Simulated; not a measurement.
# The band structure of PtSe₂

A single layer of PtSe₂ with a hexagonal cell, 2.6 Å from its lowest to its highest nuclei; a = 3.701 Å in the plane. These bands were taken from a PBEsol calculation with spin–orbit coupling by the program (a plane-wave cutoff of 420 eV and 8 × 8 × 1 k-points). Zero is the top of the valence band.

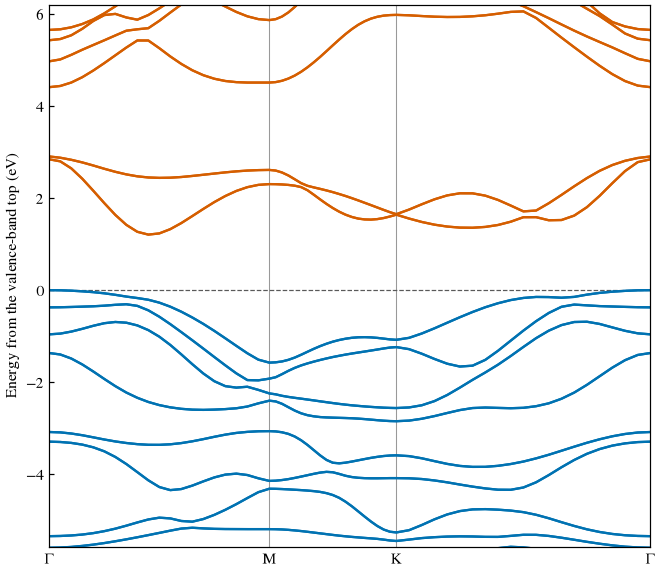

Along this path the valence-band top lies at Γ and the conduction-band bottom between Γ and M (about 45 % of the way from Γ). The gap between them is 1.21 eV and indirect; the smallest vertical gap is 1.42 eV, between Γ and M (about 45 % of the way from Γ). The uppermost set of filled bands, four in number, spans 2.8 eV on these lines. PBEsol as a rule gives too small a gap, so the measured one is probably larger.

The run (SCF, optical response and bands, PBEsol, spin-orbit, PtSe2, 3 atoms, k-mesh 8×8×1, cutoff 420 eV, dense mesh 18×18×1) took 12 min on 4 threads of Intel Xeon at 2.50GHz (Skylake/Cascade Lake), shared host.
